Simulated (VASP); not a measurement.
# Band structure of LaCo₅ by spin

LaCo₅ in the orthorhombic space group Amm2, a = 3.938 Å, b = 5.037 Å and c = 9.735 Å. A PBEsol+U calculation by VASP (6 × 6 × 7 k-points). The cell of 6 atoms carries a moment of 2.40 μB. Zero is the Fermi level, the same for both spins.

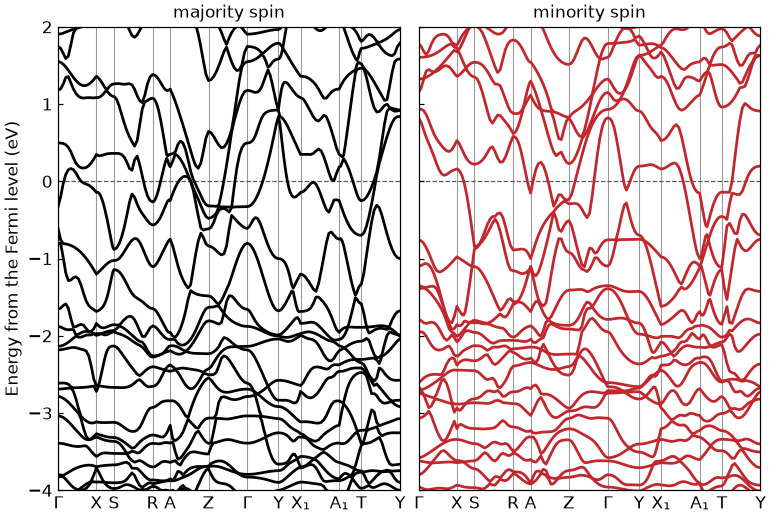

Three majority bands cross the Fermi level. Two minority bands cross the Fermi level. The bands are those of this one magnetic state; whether another order of the moments lies lower isn't tested here.

Measured cost: 2.4 min on 8 MPI ranks of AMD EPYC 9R45 (Zen 5), shared host (VASP, SCF and bands, PBEsol+U, spin-polarised, LaCo5, 6 atoms, k-mesh 6×6×7, cutoff 400 eV).
